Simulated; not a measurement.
# BeZnSe2: from a guess to a relaxed structure

The task: take a trial cell of BeZnSe2 to zero force and stress.

Program: an electronic-structure code. Level of theory: DFT PBE, scalar-relativistic, plane waves, PAW. These are calculated values, not measurements.

## (1) The structure to begin with

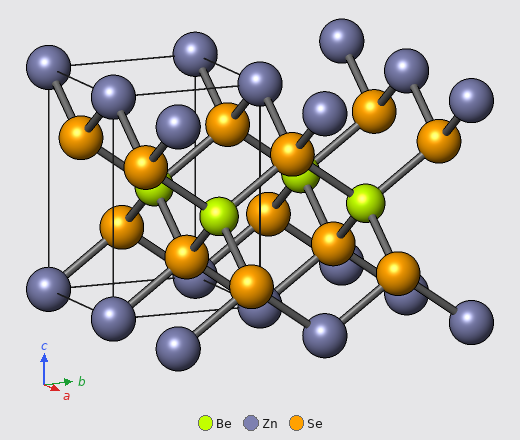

Start, viewed slightly off an axis; beryllium green, zinc blue, selenium orange. 2×2×1 cells are drawn. Atoms on the faces are drawn again on the opposite ones.

As a file:

```
CELL_PARAMETERS angstrom
3.81326 0.00000 0.00000
0.00000 3.81326 0.00000
0.00000 0.00000 5.39276
ATOMIC_POSITIONS crystal
Be 0.50000 0.50000 0.50000
Zn 0.00000 0.00000 0.00000
Se 0.50000 0.00000 0.75000
Se 0.00000 0.50000 0.25000
```

The start is an ordering of an alloy on its end members' structure types: elements ordered on the sites of the ZnSe type, Be/Zn on Zn (P-4m2, No. 115).

## (2) The guess as it stands, on a coarse mesh

input.yaml

```yaml
crystal:
  lattice:
    - [3.81325891, 0.0, 0.0]
    - [0.0, 3.81325891, 0.0]
    - [0.0, 0.0, 5.39276247]
  atoms:
    - { symbol: Be, position: [0.5, 0.5, 0.5] }
    - { symbol: Zn, position: [0.0, 0.0, 0.0] }
    - { symbol: Se, position: [0.5, 0.0, 0.75] }
    - { symbol: Se, position: [0.0, 0.5, 0.25] }
basis:
  ecutwfc: 420
kpoints:
  mp_grid: { grid: [4, 4, 4] }
hamiltonian:
  xc: pbe
scf:
  occupations: { method: gaussian, width: 0.1 }
  lower_state_search: "off"
output:
  forces: true
  stress: true
  eigenvalues: true
```

Command:

```
$ dft run input.yaml --threads 1 --pin off --max-ram 2560MiB --backend cpu --events-out ev --progress --plain --runs-dir out
```

The log of the run, cut to the lines that bear on the results:

```text
[...]
SCF converged after 9 iterations
Free energy (F): -14352.496816 eV
[...]
E sigma→0 (E₀):  -14352.496816 eV
Fermi energy:    8.469442 eV
[...]
--- Forces (eV/Å), atoms counted from 1 ---
  atom   1  Be    -0.00000000     0.00000000     0.00000000
  atom   2  Zn    -0.00000000     0.00000000     0.00000000
  atom   3  Se     0.00000000     0.00000000    -1.94564288
  atom   4  Se     0.00000000     0.00000000     1.94564288
[...]
--- Stress (GPa, compression-positive) ---
        4.523082       0.000000      -0.000000
        0.000000       4.523082       0.000000
       -0.000000       0.000000       3.932636
  P = ⅓ Tr σ = 4.3263 GPa (43.263 kbar)
--- Band table (eV; the first three rows and the last of 18) ---
  k-point 0: bands = ["-39.7093", "-39.7093", "-39.7047", "-39.7046", "-39.6993", "-39.6993", "-39.6975", "-39.6975", "-39.6959", "-39.6955", "-6.5343", "-5.1335", "0.4478", "0.4478", "0.4951", "0.6529", "0.8215", "2.2336", "4.6282", "4.6282", "7.1470", "7.1721", "7.1721", "9.7641", [...]
[...]
```

Wall time 5.8 s (1 thread of AMD EPYC 7R43 (Zen 3), shared host); peak memory 0.39 GiB.

From the probe: pressure 4.3 GPa, largest force 1.95 eV/Å, gap on this mesh 2.59 eV. A guess like this is first relaxed loosely on the coarse mesh.

## (3) Coarse relaxation

Changes to input.yaml since step 2:

```diff
@@ -23 +23,6 @@
   eigenvalues: true
+relax:
+  adjacent_minimum: "off"
+  f_tol: 0.04
+  max_steps: 70
+  cell: { stress_tol: 0.4 }
```

Command:

```
$ dft run input.yaml --threads 1 --pin off --max-ram 2560MiB --backend cpu --events-out ev --progress --plain --runs-dir out
```

The log of the run:

```text
Warning: RAYON_NUM_THREADS=1 ignored (pool sized by the plan → 1); use --threads N
Engine: dft, x86_64-unknown-linux-gnu
Pseudopotentials: kind: paw
Pseudopotential: Be, paw, valence charge 2, recommended cutoff 420 eV (normal), Be.paw
Pseudopotential: Zn, paw, valence charge 12, recommended cutoff 420 eV (normal), Zn.paw
Pseudopotential: Se, paw, valence charge 16, recommended cutoff 420 eV (normal), Se.paw
Functional definition: PBE
  parameter kappa = 0.804
  parameter beta = 0.06672455060314922
  exchange = pbe_x(kappa = kappa, mu = beta*pi^2/3)
  correlation = pbe_c(beta = beta)
Crystal: 4 atoms, lattice volume = 78.416 Å³
Basis set: ecut = 420 eV, 1523 PW (Γ), exchange–correlation on 54×54×80 points (8 copies of the dense FFT grid, shifted against one another)
Bands: 28, of which v1, the nominal top of the filled ones, is band 23 counted from 1 (22 counted from 0)
Symmetry: 8 space group operations
Space group: P-4m2 (ITA 115), of the structure as read, at distance tolerance 4.3e-5 Å
k-points: 18 of 64 (time reversal used)
Non-local potential: Be, projectors of the file, l = 0: 2, l = 1: 2, l = 2: 1
Non-local potential: Zn, projectors of the file, l = 0: 2, l = 1: 2, l = 2: 3, l = 3: 1
Non-local potential: Se, projectors of the file, l = 0: 2, l = 1: 2, l = 2: 3, l = 3: 1
PAW form: soft (Blöchl's): semilocal exchange-correlation on the pseudo side does not see the compensation charge
PAW one-centre angular grid: Be, 110 points (default); XC on 64 Gauss nodes
PAW one-centre angular grid: Zn, 590 points (default); XC on 64 Gauss nodes
PAW one-centre angular grid: Se, 590 points (default); XC on 64 Gauss nodes
Initial density: superposition of atomic densities (neutral atoms: chi_scale 0, normalization atom), corrected by the library's trained network
Initial wavefunctions: pseudopotential atomic-orbital guess
Functional: x = pbe(κ = 0.804, μ = 0.2195149727645171), c = pbe(β = 0.06672455060314922)
SCF iter   1: F=—  HF=-14352.496689 eV  |F-HF|=—  |Δ(HF+E_count)|=         —  Δρ=8.30e-4  dr2=7.72e-4  ethr=1.77e-3  ⟨swp⟩=5.8  Hψ=2187  notcnv=0
preconditioner: auto → Resta (q_TF=auto, 2.496 Å⁻¹)  ε∞=4.8  [insulator: Δε(μ)=2.591 eV  Ē_g=11.026 eV  σ=0.100 eV  W_gap=1.00  n_scr=20 (ndim 8)  ℏωp=21.4 eV  f_vac=0.044  D(μ)=0.00/eV (n_scr^D=0)  ε∞_Penn≈4.8]
SCF iter   2: F=—  HF=-14352.496917 eV  |F-HF|=—  |Δ(HF+E_count)|=   2.28e-4  Δρ=6.88e-4  dr2=6.14e-4  ethr=1.68e-6  ⟨swp⟩=2.0  Hψ=1062  notcnv=0
SCF iter   3: F=—  HF=-14352.496823 eV  |F-HF|=—  |Δ(HF+E_count)|=   9.40e-5  Δρ=4.84e-4  dr2=2.95e-4  ethr=1.34e-6  ⟨swp⟩=1.4  Hψ=503  notcnv=0
SCF iter   4: F=—  HF=-14352.496785 eV  |F-HF|=—  |Δ(HF+E_count)|=   3.84e-5  Δρ=3.28e-4  dr2=1.12e-4  ethr=6.42e-7  ⟨swp⟩=1.8  Hψ=516  notcnv=0  defer=1
SCF iter   5: F=—  HF=-14352.496811 eV  |F-HF|=—  |Δ(HF+E_count)|=   2.60e-5  Δρ=1.85e-4  dr2=4.59e-5  ethr=2.42e-7  ⟨swp⟩=2.0  Hψ=713  notcnv=0  defer=1
SCF iter   6: F=—  HF=-14352.496829 eV  |F-HF|=—  |Δ(HF+E_count)|=   1.79e-5  Δρ=1.60e-4  dr2=4.25e-5  ethr=9.97e-8  ⟨swp⟩=2.0  Hψ=568  notcnv=0  defer=1
SCF iter   7: F=—  HF=-14352.496816 eV  |F-HF|=—  |Δ(HF+E_count)|=   1.25e-5  Δρ=3.48e-5  dr2=1.83e-6  ethr=9.23e-8  ⟨swp⟩=2.0  Hψ=715  notcnv=0  defer=1
SCF iter   8: F=—  HF=-14352.496816 eV  |F-HF|=—  |Δ(HF+E_count)|=   2.72e-7  Δρ=1.44e-5  dr2=3.17e-7  ethr=3.98e-9  ⟨swp⟩=2.4  Hψ=891  notcnv=0  defer=1
SCF iter   9: F=-14352.496816 eV  HF=-14352.496816 eV  |F-HF|=6.03e-9  |Δ(HF+E_count)|=   4.93e-8  Δρ=2.05e-6  dr2=6.24e-9  ethr=2.17e-10  ⟨swp⟩=6.1  Hψ=2239  notcnv=0
SCF 1 converged in 9 iterations: F = -14352.496816 eV  dr2 = 6.24e-9
relax step   1: F+E_penalty+E_count = -14352.49681580 eV  Δ(F+E_penalty+E_count) = +0.000e0 eV  max|allowed force component| = 1.946e0 eV/Å  Δτ_max = 0.0000 Å  P = +4.326 GPa  Ω = 78.416 Å³  (9 SCF iters, dr2 threshold 1.00e-7 eV, accepted)
Crystal: 4 atoms, lattice volume = 78.878 Å³
Basis set: ecut = 420 eV, 1513 PW (Γ), exchange–correlation on 54×54×80 points (8 copies of the dense FFT grid, shifted against one another)
Initial density: handed on by an earlier stage of this run
Initial wavefunctions: those handed on with the density
iter 1 solved again at ethr=8.44e-5 eV; its pass at ethr=3.10e-3 eV (dr2=3.88e-2 eV) is discarded
SCF iter   1: F=—  HF=-14352.795095 eV  |F-HF|=—  |Δ(HF+E_count)|=         —  Δρ=9.73e-3  dr2=3.90e-2  ethr=8.44e-5  ⟨swp⟩=1.2  Hψ=2742  notcnv=0
preconditioner: auto → Resta (q_TF=auto, 2.494 Å⁻¹)  ε∞=4.8  [insulator: Δε(μ)=2.464 eV  Ē_g=10.915 eV  σ=0.100 eV  W_gap=1.00  n_scr=20 (ndim 8)  ℏωp=21.3 eV  f_vac=0.056  D(μ)=0.00/eV (n_scr^D=0)  ε∞_Penn≈4.8]
SCF iter   2: F=—  HF=-14352.788677 eV  |F-HF|=—  |Δ(HF+E_count)|=   6.42e-3  Δρ=4.85e-3  dr2=1.03e-2  ethr=8.44e-5  ⟨swp⟩=2.4  Hψ=737  notcnv=0
SCF iter   3: F=—  HF=-14352.789034 eV  |F-HF|=—  |Δ(HF+E_count)|=   3.57e-4  Δρ=2.38e-3  dr2=2.41e-3  ethr=2.23e-5  ⟨swp⟩=2.2  Hψ=837  notcnv=0
SCF iter   4: F=—  HF=-14352.787742 eV  |F-HF|=—  |Δ(HF+E_count)|=   1.29e-3  Δρ=5.41e-4  dr2=1.70e-4  ethr=5.23e-6  ⟨swp⟩=2.0  Hψ=700  notcnv=0
SCF iter   5: F=—  HF=-14352.787813 eV  |F-HF|=—  |Δ(HF+E_count)|=   7.08e-5  Δρ=1.04e-4  dr2=1.06e-5  ethr=3.69e-7  ⟨swp⟩=2.2  Hψ=850  notcnv=0
SCF iter   6: F=—  HF=-14352.787818 eV  |F-HF|=—  |Δ(HF+E_count)|=   5.72e-6  Δρ=3.60e-5  dr2=1.57e-6  ethr=2.30e-8  ⟨swp⟩=2.0  Hψ=900  notcnv=0
SCF iter   7: F=-14352.787820 eV  HF=-14352.787820 eV  |F-HF|=8.29e-8  |Δ(HF+E_count)|=   1.81e-6  Δρ=1.83e-5  dr2=2.07e-7  ethr=8.70e-10  ⟨swp⟩=7.9  Hψ=2543  notcnv=0
SCF 2 converged in 7 iterations: F = -14352.787820 eV  dr2 = 2.07e-7
relax step   2: F+E_penalty+E_count = -14352.78782004 eV  Δ(F+E_penalty+E_count) = -2.910e-1 eV  max|allowed force component| = 6.043e-2 eV/Å  Δτ_max = 0.1474 Å  P = +2.174 GPa  Ω = 78.878 Å³  energy of the carried Pulay correction = -1.244e-4 eV  (7 SCF iters, dr2 threshold 4.00e-7 eV, accepted)
Crystal: 4 atoms, lattice volume = 80.604 Å³
Basis set: ecut = 420 eV, 1539 PW (Γ), exchange–correlation on 54×54×80 points (8 copies of the dense FFT grid, shifted against one another)
iter 1 solved again at ethr=3.58e-6 eV; its pass at ethr=3.10e-3 eV (dr2=1.65e-3 eV) is discarded
SCF iter   1: F=—  HF=-14352.811433 eV  |F-HF|=—  |Δ(HF+E_count)|=         —  Δρ=1.35e-3  dr2=1.69e-3  ethr=3.58e-6  ⟨swp⟩=2.0  Hψ=2955  notcnv=0
preconditioner: auto → Resta (q_TF=auto, 2.485 Å⁻¹)  ε∞=4.8  [insulator: Δε(μ)=2.335 eV  Ē_g=10.802 eV  σ=0.100 eV  W_gap=1.00  n_scr=20 (ndim 8)  ℏωp=21.1 eV  f_vac=0.059  D(μ)=0.00/eV (n_scr^D=0)  ε∞_Penn≈4.8]
SCF iter   2: F=—  HF=-14352.811281 eV  |F-HF|=—  |Δ(HF+E_count)|=   1.52e-4  Δρ=8.23e-4  dr2=6.31e-4  ethr=3.58e-6  ⟨swp⟩=1.3  Hψ=513  notcnv=0
SCF iter   3: F=—  HF=-14352.811297 eV  |F-HF|=—  |Δ(HF+E_count)|=   1.62e-5  Δρ=1.52e-4  dr2=2.52e-5  ethr=1.37e-6  ⟨swp⟩=2.2  Hψ=656  notcnv=0
SCF iter   4: F=—  HF=-14352.811314 eV  |F-HF|=—  |Δ(HF+E_count)|=   1.63e-5  Δρ=1.90e-4  dr2=1.70e-5  ethr=5.48e-8  ⟨swp⟩=2.4  Hψ=846  notcnv=0
SCF iter   5: F=—  HF=-14352.811307 eV  |F-HF|=—  |Δ(HF+E_count)|=   6.55e-6  Δρ=2.88e-5  dr2=5.81e-7  ethr=3.70e-8  ⟨swp⟩=2.0  Hψ=702  notcnv=0
SCF iter   6: F=-14352.811308 eV  HF=-14352.811308 eV  |F-HF|=4.83e-9  |Δ(HF+E_count)|=   1.06e-6  Δρ=7.09e-6  dr2=3.98e-8  ethr=8.70e-10  ⟨swp⟩=5.2  Hψ=2222  notcnv=0
SCF 3 converged in 6 iterations: F = -14352.811308 eV  dr2 = 3.98e-8
relax step   3: F+E_penalty+E_count = -14352.81130810 eV  Δ(F+E_penalty+E_count) = -2.349e-2 eV  max|allowed force component| = 3.364e-3 eV/Å  Δτ_max = 0.0017 Å  P = +0.624 GPa  Ω = 80.604 Å³  energy of the carried Pulay correction = -5.834e-4 eV  (6 SCF iters, dr2 threshold 4.00e-7 eV, accepted)
Crystal: 4 atoms, lattice volume = 81.312 Å³
Basis set: ecut = 420 eV, 1579 PW (Γ), exchange–correlation on 54×54×80 points (8 copies of the dense FFT grid, shifted against one another)
iter 1 solved again at ethr=6.79e-7 eV; its pass at ethr=3.10e-3 eV (dr2=3.12e-4 eV) is discarded
SCF iter   1: F=—  HF=-14352.813103 eV  |F-HF|=—  |Δ(HF+E_count)|=         —  Δρ=4.95e-4  dr2=2.78e-4  ethr=6.79e-7  ⟨swp⟩=3.2  Hψ=2817  notcnv=0
preconditioner: auto → Resta (q_TF=auto, 2.481 Å⁻¹)  ε∞=4.8  [insulator: Δε(μ)=2.277 eV  Ē_g=10.763 eV  σ=0.100 eV  W_gap=1.00  n_scr=20 (ndim 8)  ℏωp=21.0 eV  f_vac=0.060  D(μ)=0.00/eV (n_scr^D=0)  ε∞_Penn≈4.8]
SCF iter   2: F=—  HF=-14352.813053 eV  |F-HF|=—  |Δ(HF+E_count)|=   4.99e-5  Δρ=3.00e-4  dr2=9.78e-5  ethr=6.04e-7  ⟨swp⟩=1.4  Hψ=517  notcnv=0
SCF iter   3: F=—  HF=-14352.813052 eV  |F-HF|=—  |Δ(HF+E_count)|=   1.49e-6  Δρ=1.25e-4  dr2=1.12e-5  ethr=2.13e-7  ⟨swp⟩=2.0  Hψ=694  notcnv=0
SCF iter   4: F=—  HF=-14352.813048 eV  |F-HF|=—  |Δ(HF+E_count)|=   3.89e-6  Δρ=5.72e-5  dr2=2.46e-6  ethr=2.43e-8  ⟨swp⟩=2.1  Hψ=719  notcnv=0
SCF iter   5: F=-14352.813049 eV  HF=-14352.813049 eV  |F-HF|=2.94e-7  |Δ(HF+E_count)|=   1.21e-6  Δρ=1.39e-5  dr2=1.87e-7  ethr=8.70e-10  ⟨swp⟩=3.2  Hψ=2128  notcnv=0
SCF 4 converged in 5 iterations: F = -14352.813049 eV  dr2 = 1.87e-7
relax step   4: F+E_penalty+E_count = -14352.81304939 eV  Δ(F+E_penalty+E_count) = -1.741e-3 eV  max|allowed force component| = 4.583e-3 eV/Å  Δτ_max = 0.0011 Å  P = +0.040 GPa  Ω = 81.312 Å³  energy of the carried Pulay correction = -7.688e-4 eV  (5 SCF iters, dr2 threshold 4.00e-7 eV, accepted)
Initial wavefunctions: pseudopotential atomic-orbital guess (no wavefunctions were taken with the density)
iter 1 solved again at ethr=1.65e-6 eV; its pass at ethr=3.10e-3 eV (dr2=7.58e-4 eV) is discarded
SCF iter   1: F=—  HF=-14352.805144 eV  |F-HF|=—  |Δ(HF+E_count)|=         —  Δρ=6.67e-4  dr2=9.83e-6  ethr=1.65e-6  ⟨swp⟩=2.1  Hψ=3198  notcnv=0
preconditioner: auto → Resta (q_TF=auto, 2.481 Å⁻¹)  ε∞=4.8  [insulator: Δε(μ)=2.278 eV  Ē_g=10.766 eV  σ=0.100 eV  W_gap=1.00  n_scr=20 (ndim 8)  ℏωp=21.0 eV  f_vac=0.058  D(μ)=0.00/eV (n_scr^D=0)  ε∞_Penn≈4.8]
SCF iter   2: F=—  HF=-14352.811580 eV  |F-HF|=—  |Δ(HF+E_count)|=   6.44e-3  Δρ=3.39e-4  dr2=2.92e-6  ethr=2.14e-8  ⟨swp⟩=2.0  Hψ=740  notcnv=0
SCF iter   3: F=—  HF=-14352.813716 eV  |F-HF|=—  |Δ(HF+E_count)|=   2.14e-3  Δρ=6.01e-5  dr2=3.65e-7  ethr=6.34e-9  ⟨swp⟩=2.0  Hψ=736  notcnv=0
SCF iter   4: F=—  HF=-14352.813772 eV  |F-HF|=—  |Δ(HF+E_count)|=   5.64e-5  Δρ=2.00e-5  dr2=1.33e-7  ethr=7.94e-10  ⟨swp⟩=2.1  Hψ=745  notcnv=0
SCF iter   5: F=—  HF=-14352.813775 eV  |F-HF|=—  |Δ(HF+E_count)|=   3.51e-6  Δρ=7.53e-6  dr2=4.15e-8  ethr=2.89e-10  ⟨swp⟩=2.0  Hψ=669  notcnv=0
SCF iter   6: F=—  HF=-14352.813776 eV  |F-HF|=—  |Δ(HF+E_count)|=   5.68e-7  Δρ=2.81e-6  dr2=1.09e-8  ethr=9.02e-11  ⟨swp⟩=2.2  Hψ=756  notcnv=0
SCF iter   7: F=-14352.813776 eV  HF=-14352.813776 eV  |F-HF|=1.02e-9  |Δ(HF+E_count)|=   3.77e-8  Δρ=8.70e-7  dr2=1.22e-9  ethr=5.57e-12  ⟨swp⟩=3.1  Hψ=1914  notcnv=0
SCF 5 converged in 7 iterations: F = -14352.813776 eV  dr2 = 1.22e-9
relax step   5: F+E_penalty+E_count = -14352.81377604 eV  Δ(F+E_penalty+E_count) = -7.267e-4 eV  max|allowed force component| = 4.328e-3 eV/Å  Δτ_max = 0.0000 Å  P = +0.037 GPa  Ω = 81.312 Å³  stress off target by 4.06e-2 GPa  SCF on the basis re-selected at this cell (its energy is not comparable with the rows above)  (7 SCF iters)
basis re-selected at this cell: Δ(F+E_penalty+E_count) = -7.267e-4 eV, ΔP = -0.003 GPa vs the last step (what re-selecting the basis moved, of the pressure what is left beyond the Pulay correction that the steps carried, after the strain that the cell walked since its last selection, with what the two solves' SCF thresholds leave and, on support functions, any second-order correction that the steps lacked; it is no measure of the basis error at this ecutwfc). This SCF's stress stands 4.06e-2 GPa from its target on what of the cell is left free (relax.cell.stress_tol is 4.00e-1 GPa) and its largest allowed force component is 4.33e-3 eV/Å (relax.f_tol is 4.00e-2 eV/Å): within both
SCF converged after 7 iterations
Free energy (F): -14352.813776 eV
Harris-Foulkes:  -14352.813776 eV  (|F-HF|=1.02e-9)
Internal energy: -14352.813776 eV  (E = F + TS)
E sigma→0 (E₀):  -14352.813776 eV
Fermi energy:    7.830687 eV
--- Per-component energies (eV) ---
  E_band       = -773.105946
  E_kinetic    = 387.833899
  E_local      = -7025.575339  (includes V_loc(G=0)·N_el)
  E_nonlocal   = -573.699648
  E_hartree    = 3333.362092
  E_xc         = -365.000010
  E_vxc        = -268.716352  (∫ρ·V_xc dr)
  E_paw        = -5709.706508  (= ΣΔE_a)
  E_vpaw       = 40.327016  (= ΣTr[D̂ρ^β])
  E_aug_tail   = -0.001545  (compensation charges beyond the density's cutoff)
  E_ewald      = -4400.026717
  E_smearing   = -0.000000  (= −TS)
  E_closure    = 0.000000  (closes the sum)
  Σ components = -14352.813776   (vs F -14352.813776, Δ=0.00e0)
--- Forces (eV/Å), atoms counted from 1 ---
  atom   1  Be    -0.00000000     0.00000000    -0.00000000
  atom   2  Zn    -0.00000000     0.00000000    -0.00000000
  atom   3  Se     0.00000000    -0.00000000    -0.00432771
  atom   4  Se     0.00000000    -0.00000000     0.00432771
  max |Σ_I F_I| component: 3.60e-16 eV/Å
--- Stress (GPa, compression-positive) ---
        0.040619       0.000000      -0.000000
        0.000000       0.040619       0.000000
       -0.000000       0.000000       0.029753
  P = ⅓ Tr σ = 0.0370 GPa (0.370 kbar)
--- Band table (eV; the first three rows and the last of 18) ---
  k-point 0: bands = ["-40.1235", "-40.1235", "-40.1226", "-40.1226", "-40.1218", "-40.1215", "-40.1164", "-40.1162", "-40.1116", "-40.1111", "-6.7608", "-5.3909", "0.3114", "0.3114", "0.3598", "0.4182", "0.5665", "1.7923", "4.1199", "4.1199", "6.3965", "6.6921", "6.6921", "8.9663", "9.4970", "10.5235", "12.0777", "12.0777"]
  k-point 1: bands = ["-40.1235", "-40.1235", "-40.1227", "-40.1227", "-40.1218", "-40.1216", "-40.1164", "-40.1162", "-40.1116", "-40.1112", "-6.6104", "-5.6172", "0.2589", "0.3000", "0.3000", "0.4431", "0.5665", "2.3326", "4.3388", "4.3388", "5.3335", "6.2547", "6.2547", "9.5633", "10.3109", "10.8240", "11.6918", "12.8084"]
  k-point 2: bands = ["-40.1234", "-40.1234", "-40.1227", "-40.1227", "-40.1218", "-40.1216", "-40.1164", "-40.1162", "-40.1115", "-40.1112", "-6.3328", "-5.9675", "0.2025", "0.2889", "0.2889", "0.4499", "0.5666", "3.2464", "4.1274", "4.6793", "4.6793", "5.7276", "5.7276", "9.9468", "10.9761", "11.3991", "11.4778", "14.0542"]
  k-point 17: bands = ["-40.1236", "-40.1233", "-40.1229", "-40.1228", "-40.1214", "-40.1214", "-40.1155", "-40.1155", "-40.1116", "-40.1116", "-5.4249", "-5.4249", "0.3482", "0.4593", "0.4765", "0.5902", "0.5902", "2.0302", "2.3610", "3.2814", "3.6258", "3.7907", "3.7907", "12.3916", "12.3916", "12.4025", "13.4419", "13.4419"]
--- Relaxed structure (4 steps of the walk, 4 accepted, 1 SCFs on fresh bases) ---
  F+E_penalty+E_count = -14352.81377604 eV   max|allowed force component| = 4.328e-3 eV/Å   (the final SCF, on the basis selected at the relaxed cell)
  cell:  # Å, volume = 81.3123 Å³
    - [3.8501361562170975, 0.0, -1.6407418957227846e-32]
    - [0.0, 3.8501361562170975, 0.0]
    - [-2.3203594424199446e-32, 0.0, 5.485346786741907]
  atoms:
    - { symbol: Be, position: [0.49999999999999994, 0.49999999999999994, 0.5] }
    - { symbol: Zn, position: [-2.4384996487806335e-33, 0.0, -1.0542197943230523e-81] }
    - { symbol: Se, position: [0.49999999999999994, 0.0, 0.7225418342816606] }
    - { symbol: Se, position: [2.4463912334045213e-34, 0.49999999999999994, 0.27745816571833937] }
```

It took 30 s on 1 thread of AMD EPYC 7R43 (Zen 3), shared host; peak memory 0.42 GiB.

Step by step:

| step | E - E(step 1) (eV/cell) | largest force component (eV/Å) | pressure (GPa) | volume (Å³) |
| --- | --- | --- | --- | --- |
| 1 | 0.0000 | 1.9456 | 4.33 | 78.42 |
| 2 | -0.2910 | 0.0604 | 2.17 | 78.88 |
| 3 | -0.3145 | 0.0034 | 0.62 | 80.60 |
| 4 | -0.3162 | 0.0046 | 0.04 | 81.31 |
| 5 | -0.3170 | 0.0043 | 0.04 | 81.31 |

Step 1 is the start. Step 5 repeats the geometry before it on a plane-wave basis chosen anew for that cell, so its energy need not be comparable with the rows above.

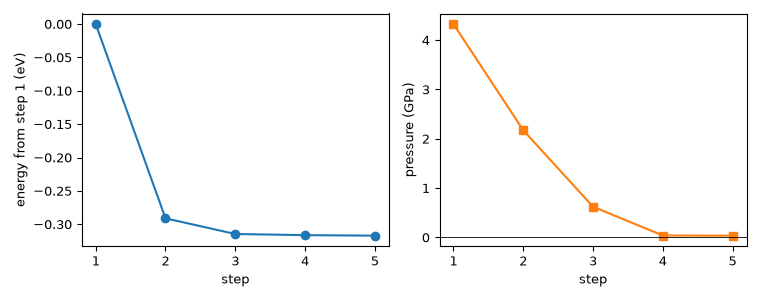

Energy and pressure along the relaxation.

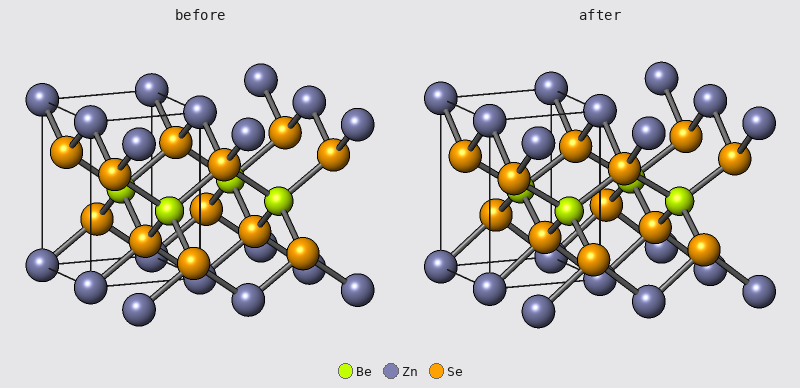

The structure before (left) and after (right) the relaxation, drawn at the same scale.

|  | before | after | change |
| --- | --- | --- | --- |
| a (Å) | 3.813 | 3.850 | +1.0 % |
| b (Å) | 3.813 | 3.850 | +1.0 % |
| c (Å) | 5.393 | 5.485 | +1.7 % |
| volume (Å³/atom) | 19.60 | 20.33 | +3.7 % |
| shortest distance (Å) | 2.335 | 2.279 | -2.4 % |
| space group (0.01 Å) | P-4m2 | P-4m2 | same |

Forces and stress were held to the start's 8 operations: a distortion of lower symmetry was not tested.

(Continued in part 2 of 2.)
